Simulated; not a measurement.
# Trilayer T-GeI2 in a field along the normal: induced dipole (PBEsol)

A gate puts a field across trilayer T-GeI2. How large is the induced dipole, and what happens to the gap?

All values are computed: unnamed code, PBEsol, plane waves, no spin–orbit coupling; sawtooth field with a dipole correction, atoms held at their zero-field places, cell area 14.77 Å². The field is the one in the vacuum. Energy changes count from the zero-field run.

| field (V/Å) | dipole (e·Å) | energy change (meV) | gap on the path (eV) |
| --- | --- | --- | --- |
| 0.05 | 0.070 | -1.7 | 1.83 |
| 0.1 | 0.139 | -7.0 | 1.79 |
| 0.2 | 0.279 | -27.9 | 1.68 |
| 0.3 | ? | ? | ? |
| 0.4 | 0.558 | -111.5 | 1.34 |

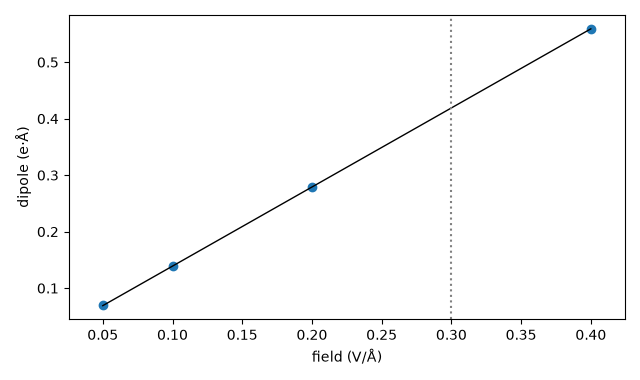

The shown rows (points), the fit (line) and the place of the withheld row (dotted).

**Fit.** A least-squares line through the shown values, as rounded, is dipole = -0.001 + 1.4 × field (V/Å); it misses them by 0.001 e·Å at most. The fit misses the rows by 0.000 e·Å on average, and their plain mean by 0.157 e·Å, so the fit does better. The slope is the electronic polarisability of the cell, α = 1.4 e·Å²/V. It also sets the energy, −αF²/2 for a sheet without a dipole of its own: -112.0 meV at 0.4 V/Å. From the weakest to the strongest field the gap on the path changes by -0.49 eV, since the field shifts the levels of one sheet against the other.

**The withheld row.** The prediction is -0.001 + 1.4 × (0.3) = 0.419 e·Å. The run gave dipole 0.418 e·Å, energy change -62.7 meV, gap on the path 1.51 eV. The miss in dipole is -0.001 e·Å, within the scatter of the fitted rows. The mean of the shown rows would have missed by +0.156 e·Å.

Ions don't move, so the lattice part of the screening is missing; semilocal functionals overestimate polarisabilities somewhat.

Measured cost of this study's runs, whether or not they are used above (GeI2, 9 atoms, k-mesh 6×6×1, cutoff 420 eV), all on 4 threads of Arm Neoverse V1, shared host:

| run | level | runs | wall time |
| --- | --- | --- | --- |
| relaxation of atoms | PBEsol+D3(BJ) | 1 | 14 s |
| SCF, states at listed k-points and DOS | PBEsol | 1 | 31 s |
| SCF and bands | PBEsol | 5 | 81 to 84 s each |
